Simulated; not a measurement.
# Carriers in MoS2, part 2 of 3

Wanted: the gap, valleys, effective masses and constant-relaxation-time transport of MoS2.

DFT PBEsol, scalar-relativistic, plane waves, PAW; PAW set soft_1.

So far, gap on the ground-state mesh (eV): step 2 (a first look on a coarse mesh) 0.897; step 3 (relaxing cell and atoms, k-mesh 9×9×9, smearing width 0.02 eV) 1.10. The relaxed cell has a = 3.143, c = 18.847 Å (conventional setting).

**5. Band mesh and path**

A mesh of 12×12×12 points at fixed density shows where the extrema lie and feeds the interpolation.

The input, input.yaml:

```yaml
crystal:
  lattice:
    - [1.5715978785, 0.9073624582, 6.2821694832]
    - [-1.5715978785, 0.9073624582, 6.2821694832]
    - [0.0, -1.8147249164, 6.2821694832]
  atoms:
    - { symbol: Mo, position: [0.0001013984, 0.0001013984, 0.0001013984] }
    - { symbol: S, position: [0.2507737241, 0.2507737241, 0.2507737241] }
    - { symbol: S, position: [0.4161248774, 0.4161248774, 0.4161248774] }
kpoints:
  mp_grid: { grid: [9, 9, 9] }
  band_path:
    path:
      - [[0.0, 0.0, 0.0], [-0.5, -0.5, -0.5], [-0.5, -0.18057423, -0.81942577]]
      - [[-0.18057423, 0.18057423, -0.5], [0.0, 0.0, -0.5], [0.0, 0.0, 0.0], [0.0, 0.34028712, -0.34028712]]
      - [[-0.34028712, 0.0, -0.65971288], [-0.5, 0.0, -0.5], [0.0, 0.0, 0.0]]
    npoints: 8
hamiltonian:
  xc: pbesol
  pseudopotentials: { kind: paw, paw: { folder: soft_1 }, xc_functional: pbe }
scf:
  occupations: { method: gaussian, width: 0.01 }
  n_extra_bands: 9
output:
  eigenvalues: true
  boltztrap: { nscf_kmesh: [12, 12, 12] }
checkpoint:
  read: start.run
  write: ck
  compress: false
  write_wavefunctions: false
  write_every: 100000
```

On the command line:

```bash
$ dft run input.yaml --threads 8 --pin off --max-ram 16384MiB --backend cpu --events-out ev --progress --plain --runs-dir out
```

Numbers of over 12 decimals in the logs are rounded to 6 here.

Log:

```text
Warning: checkpoint.read: basis.xc_grid differs: saved 2, current 1 (points along each axis for each point of the dense box; where the key is left out runs that use forces, runs that use the stress, dielectric runs by a finite field, finite-displacement phonons, runs of phonons.displacement_patterns under a GGA or a meta-GGA, phonons by method: dfpt, dielectric runs by the response, runs on support functions, runs on [...]
[...]
Crystal: 3 atoms, lattice volume = 53.751 Å³
Basis set: ecut = 420 eV, 1029 PW (Γ), FFT grids on a1−a3, a2−a3, a3
Bands: 22, of which v1, the nominal top of the filled ones, is band 13 counted from 1 (12 counted from 0)
Symmetry: 6 space group operations
[...]
k-points: 85 of 729 (time reversal used)
[...]
SCF iter   3: F=-6670.200028 eV  HF=-6670.200028 eV  |F-HF|=1.63e-9  |Δ(HF+E_count)|=   1.17e-9  Δρ=1.54e-6  dr2=2.01e-9  ethr=1.71e-11  ⟨swp⟩=1.0  Hψ=4966  notcnv=0
SCF 1 converged in 3 iterations: F = -6670.200028 eV  dr2 = 2.01e-9
[...]
NSCF: frozen V_eff on 59 k-points
[...]
SCF converged after 3 iterations
Free energy (F): -6670.200028 eV
[...]
Internal energy: -6670.200028 eV  (E = F + TS)
E sigma→0 (E₀):  -6670.200028 eV
Fermi energy:    11.207182 eV
[...]
--- Band table (eV; the first three rows and the last of 85) ---
  k-point 0: bands = [... 9 lower, 8.5753, 8.5753, 9.3500, 9.5153, 12.8944, 12.8944, 13.2626, 13.2626, ... 5 higher]
  k-point 1: bands = [... 9 lower, 7.8737, 8.2804, 9.4501, 9.6929, 12.6572, 12.7919, 13.0537, 13.2109, ... 5 higher]
  k-point 2: bands = [... 9 lower, 7.6837, 8.1709, 9.2036, 9.3618, 11.9958, 12.6714, 13.1940, 13.7740, ... 5 higher]
  k-point 84: bands = [... 9 lower, 7.6244, 8.3045, 8.7051, 10.3620, 12.7260, 12.9382, 12.9449, 13.2958, ... 5 higher]
```

The job ended after 3.3 s (8 threads of Arm Neoverse V2, shared host; peak memory 0.48 GiB).

The electronic bands at the labelled points (eV, zero at the Fermi level of the run; v1 is the highest filled band, c1 the lowest empty one):

```
     point     v4     v3     v2     v1    c1    c2    c3    c4
         Γ  -2.63  -2.63  -1.86  -1.69  1.69  1.69  2.06  2.06
         T  -3.78  -2.61  -2.61  -0.54  1.76  1.76  1.95  1.95
        H2  -4.76  -4.20  -3.28  -1.17  0.68  1.82  2.60  3.88
jump to H0  -4.76  -4.20  -3.28  -1.17  0.68  1.82  2.60  3.88
         L  -4.39  -2.84  -1.98  -1.91  1.26  1.65  3.01  3.12
         Γ  -2.63  -2.63  -1.86  -1.69  1.69  1.69  2.06  2.06
        S0  -4.77  -4.14  -3.32  -1.16  0.65  1.82  2.59  3.90
jump to S2  -4.77  -4.14  -3.32  -1.16  0.65  1.82  2.59  3.90
         F  -4.33  -3.35  -2.12  -1.74  1.22  1.79  2.57  3.48
         Γ  -2.63  -2.63  -1.86  -1.69  1.69  1.69  2.06  2.06
```

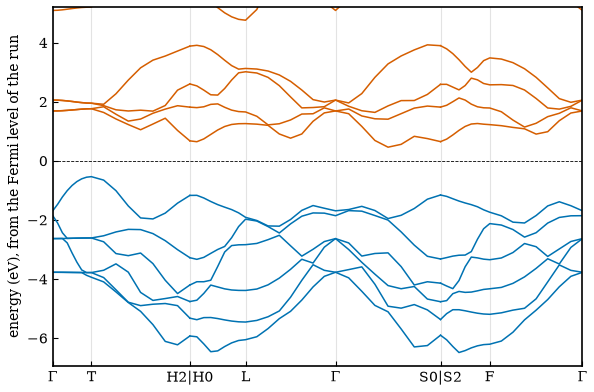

Electronic bands along the path; lines of filled and empty bands in two colours.

The path shows an indirect gap of 1.00 eV (valence top at T, conduction bottom between Γ and S0). The least direct gap is 1.81 eV.

**6. Search between mesh points**

An extremum need not lie on a mesh point. Small steps around each candidate give slope and curvature, and a Newton step moves towards the true extremum.

input.yaml, the sections that differ from step 5:

```yaml
kpoints:
  mp_grid: { grid: [9, 9, 9] }
output:
  eigenvalues: true
  eigenstates:
    kpoints:
      - [0.0, 0.166666667, -0.166666667]
      - [0.024305889, 0.142360778, -0.166666667]
      - [0.014033012, 0.180699678, -0.19473269]
      - [0.097158259, 0.263824926, -0.069508407]
      - [0.027109697, 0.159402645, -0.186512342]
      - [0.007264021, 0.13955697, -0.146820991]
      - [0.085888123, 0.218181072, -0.097965403]
      - [-0.051514405, 0.080778544, -0.235367931]
      [... 30 more points cut here ...]
# crystal, hamiltonian, scf, checkpoint: as in step 5
```

Log:

```text
[...]
Crystal: 3 atoms, lattice volume = 53.751 Å³
Basis set: ecut = 420 eV, 1029 PW (Γ), FFT grids on a1−a3, a2−a3, a3
Bands: 22, of which v1, the nominal top of the filled ones, is band 13 counted from 1 (12 counted from 0)
Symmetry: 6 space group operations
[...]
k-points: 85 of 729 (time reversal used)
[...]
SCF iter   3: F=-6670.200028 eV  HF=-6670.200028 eV  |F-HF|=1.63e-9  |Δ(HF+E_count)|=   1.17e-9  Δρ=1.54e-6  dr2=2.01e-9  ethr=1.71e-11  ⟨swp⟩=1.0  Hψ=4966  notcnv=0
SCF 1 converged in 3 iterations: F = -6670.200028 eV  dr2 = 2.01e-9
[...]
SCF converged after 3 iterations
Free energy (F): -6670.200028 eV
[...]
Internal energy: -6670.200028 eV  (E = F + TS)
E sigma→0 (E₀):  -6670.200028 eV
Fermi energy:    11.207182 eV
[...]
--- Band table (eV; the first three rows and the last of 85) ---
  k-point 0: bands = [... 9 lower, 8.5753, 8.5753, 9.3500, 9.5153, 12.8944, 12.8944, 13.2626, 13.2626, ... 5 higher]
  k-point 1: bands = [... 9 lower, 7.8737, 8.2804, 9.4501, 9.6929, 12.6572, 12.7919, 13.0537, 13.2109, ... 5 higher]
  k-point 2: bands = [... 9 lower, 7.6837, 8.1709, 9.2036, 9.3618, 11.9958, 12.6714, 13.1940, 13.7740, ... 5 higher]
  k-point 84: bands = [... 9 lower, 7.6244, 8.3045, 8.7051, 10.3620, 12.7260, 12.9382, 12.9449, 13.2958, ... 5 higher]
```

Run time: 1.5 s. Hardware: 8 threads; peak memory 0.49 GiB; 11 s of CPU time.

**7. Search between mesh points**

input.yaml, the sections that differ from step 6:

```yaml
output:
  eigenvalues: true
  eigenstates:
    kpoints:
      - [0.0, 0.179975057, -0.179975057]
      - [0.008101963, 0.171873094, -0.179975057]
      - [0.004677671, 0.184652728, -0.189330398]
      - [0.032386086, 0.212361143, -0.147588971]
      - [0.009036566, 0.177553717, -0.186590282]
      - [0.00242134, 0.170938491, -0.173359832]
      - [0.028629374, 0.197146525, -0.157074636]
      - [-0.017171468, 0.151345683, -0.202875478]
      - [0.026208034, 0.206183091, -0.163689861]
      - [-0.019592809, 0.160382248, -0.209490703]
      - [-0.008101963, 0.18807702, -0.179975057]
      - [-0.004677671, 0.175297387, -0.170619716]
      - [-0.032386086, 0.147588971, -0.212361143]
      - [-0.009036566, 0.182396397, -0.173359832]
      - [-0.00242134, 0.189011623, -0.186590282]
      - [-0.028629374, 0.162803589, -0.202875478]
      - [0.017171468, 0.208604431, -0.157074636]
      - [-0.026208034, 0.153767023, -0.196260253]
      - [0.019592809, 0.199567866, -0.150459411]
# crystal, kpoints, hamiltonian, scf, checkpoint: as in step 6
```

Log:

```text
[...]
Crystal: 3 atoms, lattice volume = 53.751 Å³
Basis set: ecut = 420 eV, 1029 PW (Γ), FFT grids on a1−a3, a2−a3, a3
Bands: 22, of which v1, the nominal top of the filled ones, is band 13 counted from 1 (12 counted from 0)
Symmetry: 6 space group operations
[...]
k-points: 85 of 729 (time reversal used)
[...]
--- Band table (eV; the first three rows and the last of 85) ---
  k-point 0: bands = [... 9 lower, 8.5753, 8.5753, 9.3500, 9.5153, 12.8944, 12.8944, 13.2626, 13.2626, ... 5 higher]
  k-point 1: bands = [... 9 lower, 7.8737, 8.2804, 9.4501, 9.6929, 12.6572, 12.7919, 13.0537, 13.2109, ... 5 higher]
  k-point 2: bands = [... 9 lower, 7.6837, 8.1709, 9.2036, 9.3618, 11.9958, 12.6714, 13.1940, 13.7740, ... 5 higher]
  k-point 84: bands = [... 9 lower, 7.6244, 8.3045, 8.7051, 10.3620, 12.7260, 12.9382, 12.9449, 13.2958, ... 5 higher]
[key lines of the parts left out:]
SCF converged after 3 iterations
Free energy (F): -6670.200028 eV
Fermi energy:    11.207182 eV
```

It took 1.4 s on 8 threads; peak memory 0.48 GiB; 9.3 s of CPU time.

**8. Curvature at the band edges**

The curvature is taken from levels at small steps around each extremum, in 13 directions and at two step lengths.

input.yaml, the sections that differ from step 7:

```yaml
output:
  eigenvalues: true
  eigenstates:
    kpoints:
      - [0.0, 0.180023213, -0.180023213]
      - [0.002001021, 0.178022193, -0.180023213]
      - [0.00115529, 0.181178503, -0.182333793]
      - [0.007998707, 0.18802192, -0.172024506]
      - [0.002231848, 0.179425191, -0.18165704]
      - [0.000598022, 0.177791365, -0.178389387]
      - [0.007070875, 0.184264218, -0.174367273]
      - [-0.004241004, 0.172952338, -0.185679153]
      [... 151 more points cut here ...]
# crystal, kpoints, hamiltonian, scf, checkpoint: as in step 7
```

Log:

```text
[...]
Crystal: 3 atoms, lattice volume = 53.751 Å³
Basis set: ecut = 420 eV, 1029 PW (Γ), FFT grids on a1−a3, a2−a3, a3
Bands: 22, of which v1, the nominal top of the filled ones, is band 13 counted from 1 (12 counted from 0)
Symmetry: 6 space group operations
[...]
k-points: 85 of 729 (time reversal used)
[...]
SCF iter   3: F=-6670.200028 eV  HF=-6670.200028 eV  |F-HF|=1.63e-9  |Δ(HF+E_count)|=   1.17e-9  Δρ=1.54e-6  dr2=2.01e-9  ethr=1.71e-11  ⟨swp⟩=1.0  Hψ=4966  notcnv=0
SCF 1 converged in 3 iterations: F = -6670.200028 eV  dr2 = 2.01e-9
[...]
SCF converged after 3 iterations
Free energy (F): -6670.200028 eV
[...]
Internal energy: -6670.200028 eV  (E = F + TS)
E sigma→0 (E₀):  -6670.200028 eV
Fermi energy:    11.207182 eV
[...]
--- Band table (eV; the first three rows and the last of 85) ---
  k-point 0: bands = [... 9 lower, 8.5753, 8.5753, 9.3500, 9.5153, 12.8944, 12.8944, 13.2626, 13.2626, ... 5 higher]
  k-point 1: bands = [... 9 lower, 7.8737, 8.2804, 9.4501, 9.6929, 12.6572, 12.7919, 13.0537, 13.2109, ... 5 higher]
  k-point 2: bands = [... 9 lower, 7.6837, 8.1709, 9.2036, 9.3618, 11.9958, 12.6714, 13.1940, 13.7740, ... 5 higher]
  k-point 84: bands = [... 9 lower, 7.6244, 8.3045, 8.7051, 10.3620, 12.7260, 12.9382, 12.9449, 13.2958, ... 5 higher]
```

Run time: 2.7 s. Hardware: 8 threads; peak memory 0.49 GiB.

This step gave:

| Quantity | Value |
| --- | --- |
| gap | 0.988 eV |
| least direct gap at the extrema | 2.299 eV |

Principal masses from central differences at 0.008 and 0.03 1/Å; none where several bands meet, where no mass tensor could be fitted or where the gap at the point is too small for a parabola; further search points (duplicates, points on the flank of a listed extremum, points without a mass tensor) are left out. Band extrema:

```
      band           point    k1    k2     k3  valleys in the zone  degeneracy  E - E_VBM (eV)  direct gap there (eV)  m1 (m_e)  m2 (m_e)  m3 (m_e)  DOS mass of one valley (m_e)  conductivity mass (m_e)  non-parabolicity (1/eV)
conduction  (0,0.18,-0.18)     0  0.18  -0.18                    6           1           0.988                  2.401     0.538     0.609     0.792                         0.638                     0.63                        -
   valence               T  -0.5  -0.5   -0.5                    1           1               0                  2.299     0.818     0.847     0.847                         0.837                    0.837                        -
```

Cartesian directions of the cell. Directional masses, by row:

```
      band           point  branch from the edge  offset from the edge (eV)  m along 100 (m_e)  m along 010 (m_e)  m along 001 (m_e)  m along 110 (m_e)  m along 101 (m_e)  m along 011 (m_e)  m along 111 (m_e)
conduction  (0,0.18,-0.18)                     1                          0              0.735              0.646              0.538              0.773              0.638              0.596              0.696
   valence               T                     1                          0              0.846              0.846              0.816              0.846              0.833              0.833              0.838
```

The refined gap is 0.988 eV, 114 meV under the value on the ground-state mesh, which misses an extremum.

(Part 2 of 3 ends here.)

[Launcher and loader lines and one remark on files are left out of these logs.]

[Logs are printed without paths, hosts, clocks, repeated set-up lines and the standing remarks that a program may print on its own settings, such as how far it seeks lower states.]

[Hosts, paths, dates, database ids (printed as entryN), source tags and the programs' standing remarks are cut or masked in the printed files.]
